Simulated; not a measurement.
# Atoms in BaIrO₃

BaIrO₃, tetragonal, space group I4/mcm (No. 140), with a = 5.669 Å and c = 7.993 Å. The picture shows the structure after relaxing cell and atoms with PBEsol.

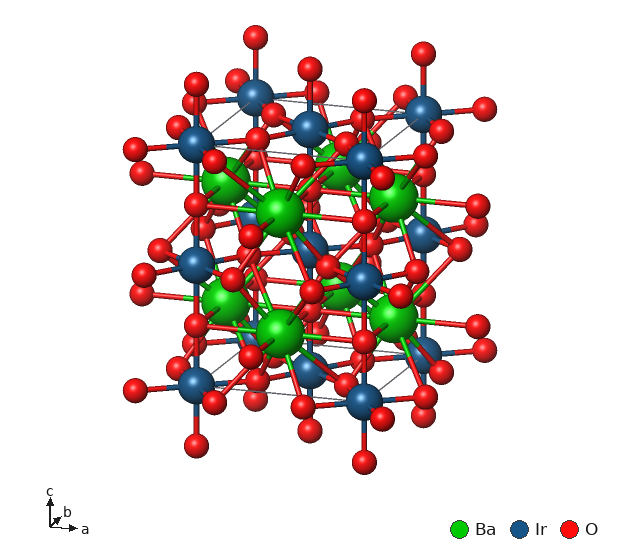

Atoms beyond the cell are drawn where they complete the neighbours of those inside.

**How many O atoms surround each Ba, and how are they arranged?** Twelve O, at the corners of a distorted cuboctahedron, eight at 2.61–2.83 Å and four at 3.07 Å.

**How many O atoms surround each Ir, and how are they arranged?** Six O, at the corners of an octahedron, 2.00–2.03 Å away.

**And seen from O: to which atoms is it bound?** To four Ba and two Ir.

Cost of the run (cell relaxation, PBEsol, BaIrO3, 10 atoms, k-mesh 10×10×10, cutoff 420 eV): 21 s of wall time on 4 threads of Intel Xeon Platinum 8559C (Emerald Rapids), shared host.
